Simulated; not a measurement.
**Geometry relaxation, with input and output: C (part 1 of 3)**

The run: geometry relaxation of C (slab, 16 atoms in the cell). Method and program: DFT PBEsol, scalar-relativistic, plane waves, PAW, no spin polarisation.

The structure derives from a Materials Project entry. The input holds or restrains some coordinates. Forces given for the steps count only the free coordinates. It belongs to a series of runs on one base structure; here: upper atoms moved at random (sigma 0.25 Å), then relaxed.

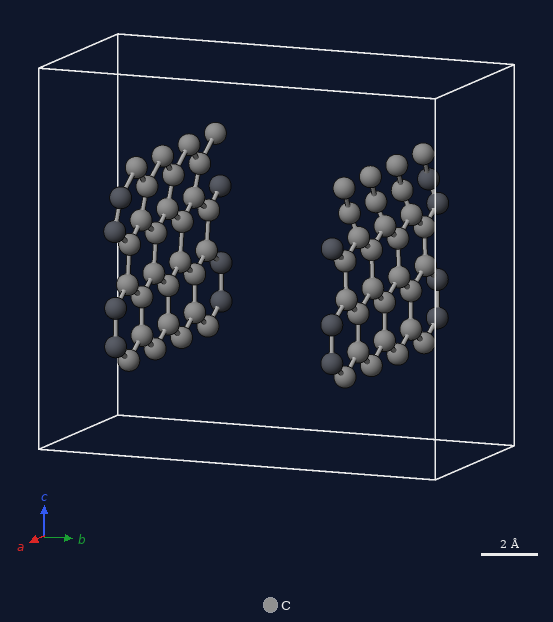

The input geometry (ball-and-stick view of the 3 repeat of the cell, with the vacuum cut short, seen slightly off an axis; neighbours outside the cell are drawn fainter). An atom can appear more than once, as a periodic image. Near neighbours in the periodic cell (some may lie outside the picture): C has 2 C at 0.98 to 1.75 Å; C has 3 C at 0.98 to 1.75 Å; C has 1 C at 1.36 Å.

### Summary

- outcome: converged under the restraints of the input
- electrons treated: 64
- free energy: −3933.2443 eV
- work function, top face: 5.66 eV
- work function, bottom face: 6.13 eV
- Fermi energy: −3.810 eV
- gap on the k-point mesh: none (metallic)
- final volume: 926.18 Å³
- work function (upper face): 5.66 eV
- largest force (length of the vector) at the end, held atoms and coordinates included: 3.292 eV/Å
- hardware: 2 threads of AMD EPYC (Zen 3), 189 GiB of memory available, shared host
- wall time: 15 min (CPU time 26 min)
- peak memory: 1.3 GiB

Warnings of the run: the exchange-correlation potential is rough where the density is thin.

### The input
```yaml
crystal:
  lattice:
    - [2.4588140219, 0.0, 0.0]
    - [0.0, 17.045762884, 0.0]
    - [0.0, 0.0, 22.097984687]
  atoms:
    - { symbol: C, position: [0.0, 0.0, 0.3393974657] }
    - { symbol: C, position: [0.0, 0.5, 0.3393974657] }
    - { symbol: C, position: [0.5, 0.0, 0.3715179726] }
    - { symbol: C, position: [0.5, 0.5, 0.3715179726] }
    - { symbol: C, position: [0.5, 0.0, 0.4357589863] }
    - { symbol: C, position: [0.5, 0.5, 0.4357589863] }
    - { symbol: C, position: [0.0018699646, 0.0033911721, 0.4688072807] }
    - { symbol: C, position: [0.0041680815, 0.4970373736, 0.4656933862] }
    - { symbol: C, position: [-0.0014414097, 0.0004424705, 0.5330574839] }
    - { symbol: C, position: [0.0056085826, 0.5023175593, 0.5334216022] }
    - { symbol: C, position: [0.5019240984, 0.0011634438, 0.5631944222] }
    - { symbol: C, position: [0.5160211049, 0.4988962087, 0.5643908164] }
    - { symbol: C, position: [0.5870043385, -0.0147209374, 0.6045560151] }
    - { symbol: C, position: [0.4944582527, 0.5112724588, 0.6211632001] }
    - { symbol: C, position: [-0.0801965566, -0.0069266209, 0.6532148994] }
    - { symbol: C, position: [-0.1287417054, 0.5095148489, 0.6596733656] }
basis:
  ecutwfc: 420
kpoints:
  mp_grid: { grid: [14, 2, 1] }
hamiltonian:
  xc: pbesol
scf:
  occupations: { method: gaussian, width: 0.1 }
output:
  forces: true
  eigenvalues: true
  write_density: true
  write_potential: true
  elf: true
  volumetric_format: npy
relax:
  adjacent_minimum: "off"
  f_tol: 0.02
  max_steps: 90
  constraints: [{ sites: [0, 1, 2, 3, 4, 5] }]
efield:
  axis: 3
  dipole_correction: true
  ramp_width: 0.04
```

Run as:
```bash
dft run input.yaml --threads 2 --pin off --max-ram 5120MiB --backend cpu --events-out ev --progress --plain --runs-dir out
```

### The program's output
```
Engine: dft, x86_64-unknown-linux-gnu
Pseudopotentials: kind: paw
Pseudopotential: C, paw, valence charge 4, recommended cutoff 420 eV (normal), C.paw
Functional definition: PBEsol
  exchange = pbesol_x
  correlation = pbesol_c
Crystal: 16 atoms, lattice volume = 926.179 Å³
Basis set: ecut = 420 eV, 18013 PW (Γ), exchange–correlation on 36×240×300 points (8 copies of the dense FFT grid, shifted against one another)
Bands: 48, of which v1, the nominal top of the filled ones, is band 32 counted from 1 (31 counted from 0)
Symmetry: 1 space group operations
Space group: P1 (ITA 1), of the structure as read, at distance tolerance 9.7e-5 Å
k-points: 16 of 28 (time reversal used)
Non-local potential: C, projectors of the file, l = 0: 2, l = 1: 2, l = 2: 1
PAW form: soft (Blöchl's): semilocal exchange-correlation on the pseudo side does not see the compensation charge
PAW frozen core: C, regenerated for the run's functional, and the local potential with it (the file was generated under x = pbe(κ = 0.804, μ = 0.2195149727645171), c = pbe(β = 0.06672455060314922))
PAW one-centre angular grid: C, 110 points (default); XC on 64 Gauss nodes
Initial density: superposition of atomic densities (neutral atoms: chi_scale 0, normalization atom), corrected by the library's trained network
Initial wavefunctions: pseudopotential atomic-orbital guess
Functional: x = pbesol(κ = 0.804, μ = 0.12345679012345678), c = pbesol(β = 0.046)
SCF iter   1: F=—  HF=-3919.742284 eV  |F-HF|=—  |Δ(HF+E_count)|=         —  Δρ=1.41e-2  dr2=4.59e0  ethr=1.77e-3  p=0.000 e·Å  D=6.51e-5 V/Å  ΔV_dip=-0.00 eV  dr2_dipole=7.42e-2  V_vac-E_F(+/−)=6.59/6.59 eV  ⟨swp⟩=14.1  Hψ=5561  notcnv=0  defer=71
efield: sawtooth ramp at fractional position 0.9795 (placed from the atoms, in the widest stretch of the axis that holds none; the zero of the levels goes with the place), width 0.0400; the density the first Hamiltonian is built on has a dipole p = 0.000 e·Å; the dipole correction subtracts the counter field D = 6.51e-5 V/Å, which shifts the + side's vacuum level by -0.00 eV against the − side's; the planar-averaged density in the ramp window peaks in size at 7.6e-5 e/Å³
preconditioner: auto → LDOS  [metal: Δε(μ)=0.014 eV  Ē_g=12.865 eV  σ=0.100 eV  W_gap=0.08  n_scr=92 (ndim 8)  ℏωp=9.7 eV  f_vac=0.761  D(μ)=9.77/eV (n_scr^D=54)  β→1.0]
SCF iter   2: F=—  HF=-3920.068618 eV  |F-HF|=—  |Δ(HF+E_count)|=   3.26e-1  Δρ=2.77e-2  dr2=3.32e1  ethr=1.77e-3  p=-0.151 e·Å  D=-2.94e-2 V/Å  ΔV_dip=0.65 eV  dr2_dipole=8.85e0  V_vac-E_F(+/−)=6.85/6.20 eV  ⟨swp⟩=3.2  Hψ=1407  notcnv=0  defer=141  recentre
SCF iter   3: F=—  HF=-3919.521461 eV  |F-HF|=—  |Δ(HF+E_count)|=   5.47e-1  Δρ=8.40e-3  dr2=2.52e0  ethr=1.77e-3  p=-0.004 e·Å  D=-8.36e-4 V/Å  ΔV_dip=0.02 eV  dr2_dipole=2.47e-1  V_vac-E_F(+/−)=6.49/6.47 eV  ⟨swp⟩=2.3  Hψ=975  notcnv=0  defer=129
SCF iter   4: F=—  HF=-3919.423511 eV  |F-HF|=—  |Δ(HF+E_count)|=   9.80e-2  Δρ=4.66e-3  dr2=6.41e-1  ethr=1.77e-3  p=-0.071 e·Å  D=-1.38e-2 V/Å  ΔV_dip=0.31 eV  dr2_dipole=4.52e-2  V_vac-E_F(+/−)=6.60/6.29 eV  ⟨swp⟩=1.4  Hψ=771  notcnv=0  defer=129
SCF iter   5: F=—  HF=-3919.391040 eV  |F-HF|=—  |Δ(HF+E_count)|=   3.25e-2  Δρ=2.56e-3  dr2=1.24e-1  ethr=1.00e-3  p=-0.109 e·Å  D=-2.13e-2 V/Å  ΔV_dip=0.47 eV  dr2_dipole=1.31e-2  V_vac-E_F(+/−)=6.61/6.14 eV  ⟨swp⟩=1.8  Hψ=792  notcnv=0  defer=143
SCF iter   6: F=—  HF=-3919.387456 eV  |F-HF|=—  |Δ(HF+E_count)|=   3.58e-3  Δρ=1.89e-3  dr2=6.91e-2  ethr=1.94e-4  p=-0.118 e·Å  D=-2.31e-2 V/Å  ΔV_dip=0.51 eV  dr2_dipole=1.31e-2  V_vac-E_F(+/−)=6.57/6.06 eV  ⟨swp⟩=1.5  Hψ=707  notcnv=0  defer=143
SCF iter   7: F=—  HF=-3919.383905 eV  |F-HF|=—  |Δ(HF+E_count)|=   3.55e-3  Δρ=1.11e-3  dr2=2.41e-2  ethr=1.08e-4  p=-0.120 e·Å  D=-2.35e-2 V/Å  ΔV_dip=0.52 eV  dr2_dipole=1.33e-3  V_vac-E_F(+/−)=6.55/6.03 eV  ⟨swp⟩=1.7  Hψ=636  notcnv=0  defer=143
SCF iter   8: F=—  HF=-3919.382949 eV  |F-HF|=—  |Δ(HF+E_count)|=   9.56e-4  Δρ=5.92e-4  dr2=8.05e-3  ethr=3.76e-5  p=-0.121 e·Å  D=-2.36e-2 V/Å  ΔV_dip=0.52 eV  dr2_dipole=7.92e-4  V_vac-E_F(+/−)=6.54/6.02 eV  ⟨swp⟩=1.1  Hψ=626  notcnv=0  defer=143
SCF iter   9: F=—  HF=-3919.382527 eV  |F-HF|=—  |Δ(HF+E_count)|=   4.22e-4  Δρ=2.18e-4  dr2=9.03e-4  ethr=1.26e-5  p=-0.117 e·Å  D=-2.28e-2 V/Å  ΔV_dip=0.50 eV  dr2_dipole=9.50e-8  V_vac-E_F(+/−)=6.55/6.05 eV  ⟨swp⟩=1.3  Hψ=730  notcnv=0  defer=138
SCF iter  10: F=—  HF=-3919.382545 eV  |F-HF|=—  |Δ(HF+E_count)|=   1.74e-5  Δρ=1.58e-4  dr2=6.94e-4  ethr=1.41e-6  p=-0.114 e·Å  D=-2.22e-2 V/Å  ΔV_dip=0.49 eV  dr2_dipole=3.95e-6  V_vac-E_F(+/−)=6.55/6.06 eV  ⟨swp⟩=2.2  Hψ=985  notcnv=0  defer=138
SCF iter  11: F=—  HF=-3919.382512 eV  |F-HF|=—  |Δ(HF+E_count)|=   3.28e-5  Δρ=7.46e-5  dr2=1.73e-4  ethr=1.08e-6  p=-0.111 e·Å  D=-2.18e-2 V/Å  ΔV_dip=0.48 eV  dr2_dipole=1.78e-5  V_vac-E_F(+/−)=6.56/6.08 eV  ⟨swp⟩=1.4  Hψ=631  notcnv=0  defer=138
SCF iter  12: F=—  HF=-3919.382518 eV  |F-HF|=—  |Δ(HF+E_count)|=   6.36e-6  Δρ=3.93e-5  dr2=2.67e-5  ethr=2.70e-7  p=-0.110 e·Å  D=-2.16e-2 V/Å  ΔV_dip=0.48 eV  dr2_dipole=1.19e-8  V_vac-E_F(+/−)=6.56/6.08 eV  ⟨swp⟩=1.1  Hψ=626  notcnv=0  defer=138
SCF iter  13: F=—  HF=-3919.382520 eV  |F-HF|=—  |Δ(HF+E_count)|=   1.64e-6  Δρ=2.61e-5  dr2=1.12e-5  ethr=1.56e-8  p=-0.110 e·Å  D=-2.14e-2 V/Å  ΔV_dip=0.47 eV  dr2_dipole=3.09e-7  V_vac-E_F(+/−)=6.56/6.08 eV  ⟨swp⟩=32.9  Hψ=8592  notcnv=0
SCF iter  14: F=-3919.382518 eV  HF=-3919.382521 eV  |F-HF|=2.76e-6  |Δ(HF+E_count)|=   8.90e-7  Δρ=2.01e-5  dr2=6.95e-6  ethr=1.56e-8  p=-0.110 e·Å  D=-2.14e-2 V/Å  ΔV_dip=0.47 eV  dr2_dipole=1.11e-8  V_vac-E_F(+/−)=6.56/6.09 eV  ⟨swp⟩=13.9  Hψ=5833  notcnv=0
SCF 1 converged in 14 iterations: F = -3919.382518 eV  dr2 = 6.95e-6
  greatest PAW one-centre occupation: 0.840 electrons in one spin orbital (limit 2), on the C atom at site 12 (counted from 0), in its partial waves of l = 1
relax step   1: F+E_penalty+E_count = -3919.38251813 eV  Δ(F+E_penalty+E_count) = +0.000e0 eV  max|allowed force component| = 6.062e1 eV/Å  Δτ_max = 0.0000 Å  (14 SCF iters, dr2 threshold 1.00e-5 eV, accepted)
Initial density: handed on by an earlier stage of this run
Initial wavefunctions: those handed on with the density
SCF iter   1: F=—  HF=-3930.564496 eV  |F-HF|=—  |Δ(HF+E_count)|=         —  Δρ=2.36e-2  dr2=5.77e0  ethr=3.10e-3  p=-0.110 e·Å  D=-2.14e-2 V/Å  ΔV_dip=0.47 eV  dr2_dipole=2.45e-1  V_vac-E_F(+/−)=6.54/6.07 eV  ⟨swp⟩=4.3  Hψ=2512  notcnv=0  defer=104
efield: sawtooth ramp at fractional position 0.9795 (handed on by an earlier solve), width 0.0400; the density the first Hamiltonian is built on has a dipole p = -0.110 e·Å; the dipole correction subtracts the counter field D = -2.14e-2 V/Å, which shifts the + side's vacuum level by +0.47 eV against the − side's; the planar-averaged density in the ramp window peaks in size at 1.6e-7 e/Å³
preconditioner: auto → LDOS  [metal: Δε(μ)=0.023 eV  Ē_g=12.918 eV  σ=0.100 eV  W_gap=0.13  n_scr=92 (ndim 8)  ℏωp=9.8 eV  f_vac=0.774  D(μ)=18.24/eV (n_scr^D=110)  β→1.0]
SCF iter   2: F=—  HF=-3930.201000 eV  |F-HF|=—  |Δ(HF+E_count)|=   3.63e-1  Δρ=1.67e-2  dr2=5.45e0  ethr=3.10e-3  p=-0.156 e·Å  D=-3.04e-2 V/Å  ΔV_dip=0.67 eV  dr2_dipole=5.28e-1  V_vac-E_F(+/−)=6.72/6.05 eV  ⟨swp⟩=3.5  Hψ=2057  notcnv=0  defer=146
SCF iter   3: F=—  HF=-3929.240878 eV  |F-HF|=—  |Δ(HF+E_count)|=   9.60e-1  Δρ=2.14e-3  dr2=1.36e-1  ethr=3.10e-3  p=-0.128 e·Å  D=-2.50e-2 V/Å  ΔV_dip=0.55 eV  dr2_dipole=1.61e-2  V_vac-E_F(+/−)=6.63/6.08 eV  ⟨swp⟩=2.8  Hψ=1415  notcnv=0  defer=150
SCF iter   4: F=—  HF=-3929.239639 eV  |F-HF|=—  |Δ(HF+E_count)|=   1.24e-3  Δρ=1.15e-3  dr2=3.39e-2  ethr=2.13e-4  p=-0.128 e·Å  D=-2.50e-2 V/Å  ΔV_dip=0.55 eV  dr2_dipole=9.97e-5  V_vac-E_F(+/−)=6.63/6.08 eV  ⟨swp⟩=1.6  Hψ=870  notcnv=0  defer=153
SCF iter   5: F=—  HF=-3929.238507 eV  |F-HF|=—  |Δ(HF+E_count)|=   1.13e-3  Δρ=6.71e-4  dr2=8.90e-3  ethr=5.30e-5  p=-0.127 e·Å  D=-2.49e-2 V/Å  ΔV_dip=0.55 eV  dr2_dipole=1.54e-5  V_vac-E_F(+/−)=6.63/6.08 eV  ⟨swp⟩=1.2  Hψ=691  notcnv=0  defer=153
SCF iter   6: F=—  HF=-3929.238243 eV  |F-HF|=—  |Δ(HF+E_count)|=   2.63e-4  Δρ=5.21e-4  dr2=4.81e-3  ethr=1.39e-5  p=-0.128 e·Å  D=-2.50e-2 V/Å  ΔV_dip=0.55 eV  dr2_dipole=2.48e-4  V_vac-E_F(+/−)=6.63/6.08 eV  ⟨swp⟩=1.2  Hψ=617  notcnv=0  defer=153
SCF iter   7: F=—  HF=-3929.237956 eV  |F-HF|=—  |Δ(HF+E_count)|=   2.87e-4  Δρ=3.49e-4  dr2=2.50e-3  ethr=7.52e-6  p=-0.128 e·Å  D=-2.50e-2 V/Å  ΔV_dip=0.55 eV  dr2_dipole=3.65e-4  V_vac-E_F(+/−)=6.63/6.08 eV  ⟨swp⟩=2.0  Hψ=683  notcnv=0  defer=153
SCF iter   8: F=—  HF=-3929.237827 eV  |F-HF|=—  |Δ(HF+E_count)|=   1.29e-4  Δρ=1.86e-4  dr2=7.54e-4  ethr=3.90e-6  p=-0.129 e·Å  D=-2.52e-2 V/Å  ΔV_dip=0.56 eV  dr2_dipole=9.31e-5  V_vac-E_F(+/−)=6.63/6.08 eV  ⟨swp⟩=1.8  Hψ=652  notcnv=0  defer=153
SCF iter   9: F=—  HF=-3929.237846 eV  |F-HF|=—  |Δ(HF+E_count)|=   1.90e-5  Δρ=1.22e-4  dr2=2.72e-4  ethr=1.18e-6  p=-0.129 e·Å  D=-2.53e-2 V/Å  ΔV_dip=0.56 eV  dr2_dipole=1.07e-5  V_vac-E_F(+/−)=6.63/6.07 eV  ⟨swp⟩=1.7  Hψ=630  notcnv=0  defer=153
SCF iter  10: F=-3929.237807 eV  HF=-3929.237844 eV  |F-HF|=3.73e-5  |Δ(HF+E_count)|=   1.33e-6  Δρ=6.60e-5  dr2=7.19e-5  ethr=1.56e-7  p=-0.130 e·Å  D=-2.53e-2 V/Å  ΔV_dip=0.56 eV  dr2_dipole=5.61e-10  V_vac-E_F(+/−)=6.63/6.07 eV  ⟨swp⟩=27.3  Hψ=8658  notcnv=0
SCF 2 converged in 10 iterations: F = -3929.237807 eV  dr2 = 7.19e-5
[... from here on the iterations of each SCF are left out, up to the last one ...]
relax step   2: F+E_penalty+E_count = -3929.23780716 eV  Δ(F+E_penalty+E_count) = -9.855e0 eV  max|allowed force component| = 8.333e0 eV/Å  Δτ_max = 0.1944 Å  (10 SCF iters, dr2 threshold 1.00e-4 eV, accepted)
efield: sawtooth ramp at fractional position 0.9795 (handed on by an earlier solve), width 0.0400; the density the first Hamiltonian is built on has a dipole p = -0.130 e·Å; the dipole correction subtracts the counter field D = -2.53e-2 V/Å, which shifts the + side's vacuum level by +0.56 eV against the − side's; the planar-averaged density in the ramp window peaks in size at 2.4e-7 e/Å³
preconditioner: auto → LDOS  [metal: Δε(μ)=0.010 eV  Ē_g=12.951 eV  σ=0.100 eV  W_gap=0.06  n_scr=92 (ndim 8)  ℏωp=9.8 eV  f_vac=0.772  D(μ)=18.19/eV (n_scr^D=110)  β→1.0]
SCF 3 converged in 8 iterations: F = -3930.984169 eV  dr2 = 6.19e-5
relax step   3: F+E_penalty+E_count = -3930.98416921 eV  Δ(F+E_penalty+E_count) = -1.746e0 eV  max|allowed force component| = 3.801e0 eV/Å  Δτ_max = 0.1977 Å  (8 SCF iters, dr2 threshold 1.00e-4 eV, accepted)
efield: sawtooth ramp at fractional position 0.9795 (handed on by an earlier solve), width 0.0400; the density the first Hamiltonian is built on has a dipole p = -0.102 e·Å; the dipole correction subtracts the counter field D = -1.99e-2 V/Å, which shifts the + side's vacuum level by +0.44 eV against the − side's; the planar-averaged density in the ramp window peaks in size at 3.0e-7 e/Å³
preconditioner: auto → LDOS  [metal: Δε(μ)=0.019 eV  Ē_g=13.017 eV  σ=0.100 eV  W_gap=0.11  n_scr=92 (ndim 8)  ℏωp=9.8 eV  f_vac=0.772  D(μ)=16.22/eV (n_scr^D=92)  β→1.0]
SCF 4 converged in 9 iterations: F = -3932.646637 eV  dr2 = 3.91e-5
relax step   4: F+E_penalty+E_count = -3932.64663671 eV  Δ(F+E_penalty+E_count) = -1.662e0 eV  max|allowed force component| = 3.889e0 eV/Å  Δτ_max = 0.2000 Å  (9 SCF iters, dr2 threshold 1.00e-4 eV, accepted)
efield: sawtooth ramp at fractional position 0.9795 (handed on by an earlier solve), width 0.0400; the density the first Hamiltonian is built on has a dipole p = 0.008 e·Å; the dipole correction subtracts the counter field D = 1.63e-3 V/Å, which shifts the + side's vacuum level by -0.04 eV against the − side's; the planar-averaged density in the ramp window peaks in size at 3.7e-7 e/Å³
preconditioner: auto → LDOS  [metal: Δε(μ)=0.025 eV  Ē_g=13.115 eV  σ=0.100 eV  W_gap=0.14  n_scr=92 (ndim 8)  ℏωp=9.8 eV  f_vac=0.774  D(μ)=13.25/eV (n_scr^D=82)  β→1.0]
SCF 5 converged in 8 iterations: F = -3933.241422 eV  dr2 = 9.69e-5
```
